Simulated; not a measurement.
# MoS₂: density of states, PBE, PBE+U and PBEsol

MoS₂ (space group P6₃/mmc, No. 194), a = 3.169 Å and c = 12.324 Å. The same cell was run with PBE, PBE+U and PBEsol. Each set counts from its own valence-band top. Curves are smoothed (Gaussian, σ = 0.1 eV). An effective U acts on Mo d (4.4 eV).

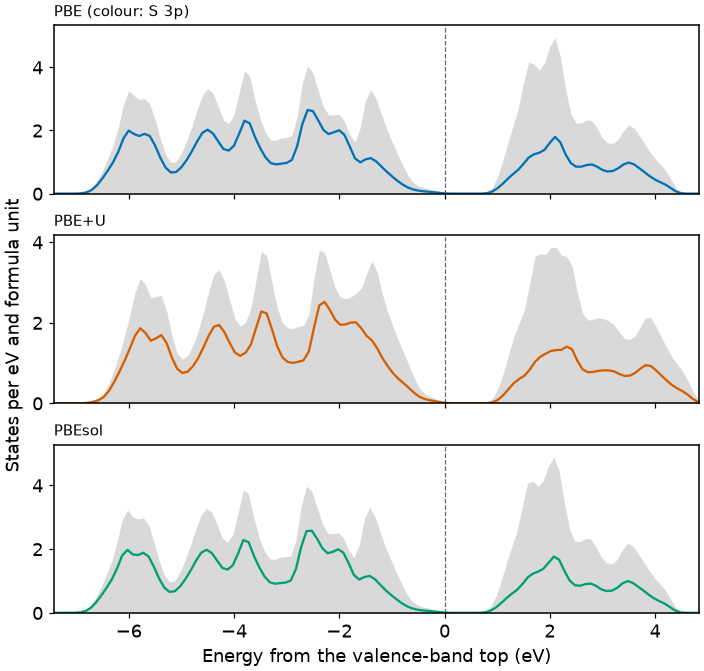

Means are taken over the group of filled bands that holds most of a shell.

| level | gap (eV) | mean energy of filled S 3p (eV) | mean energy of filled S 3s (eV) | mean energy of filled Mo 4d (eV) |
| --- | --- | --- | --- | --- |
| PBE | 0.88 | −3.70 | −13.15 | −3.30 |
| PBE+U | 0.94 | −3.44 | −12.88 | −3.15 |
| PBEsol | 0.84 | −3.72 | −13.13 | −3.33 |

PBE+U gives the widest gap, 0.94 eV, and PBEsol the narrowest, 0.84 eV. Counted from the valence-band top, the filled S 3p states lie at −3.44 eV on average with PBE+U and at −3.72 eV with PBEsol.

Unless a measurement is named, the values are calculated.

Measured cost of the runs behind these results (SCF, bands and DOS, MoS2, 6 atoms, k-mesh 12×12×2, cutoff 420 eV, dense mesh 18×18×4), all on 4 threads of Intel Xeon Platinum 8488C (Sapphire Rapids), shared host:

| level | wall time |
| --- | --- |
| PBE | 6.4 s |
| PBE+U | 6.5 s |
| PBEsol | 5.6 s |
